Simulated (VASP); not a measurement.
# BaTe: electron bands, by element

BaTe in the cubic space group Fm3̄m; a = 6.986 Å. Computed with LDA in VASP (a plane-wave cutoff of 350 eV and 6 × 6 × 6 k-points). The size of the dots shows how much of each state lies on each element, as shares of the weight projected on atoms.

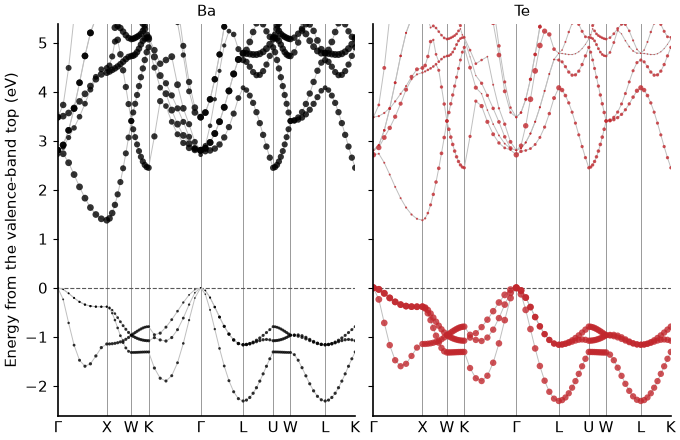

At the valence-band top, at Γ, 97 % of the weight lies on Te and 3 % on Ba. At the conduction-band bottom, at X, 91 % of the weight lies on Ba and 9 % on Te. Along this path the valence-band top lies at Γ and the conduction-band bottom at X. The gap between them is 1.38 eV and indirect; the smallest vertical gap is 1.76 eV, at X. Gaps from LDA tend to fall short of measured ones, often by a third or more. The run leaves out spin–orbit coupling, which for Te splits and shifts bands noticeably.

Run time: 31 s on 4 MPI ranks of AMD EPYC 7R43 (Zen 3), shared host (VASP, SCF and bands, LDA, BaTe, 2 atoms, k-mesh 6×6×6, cutoff 350 eV).
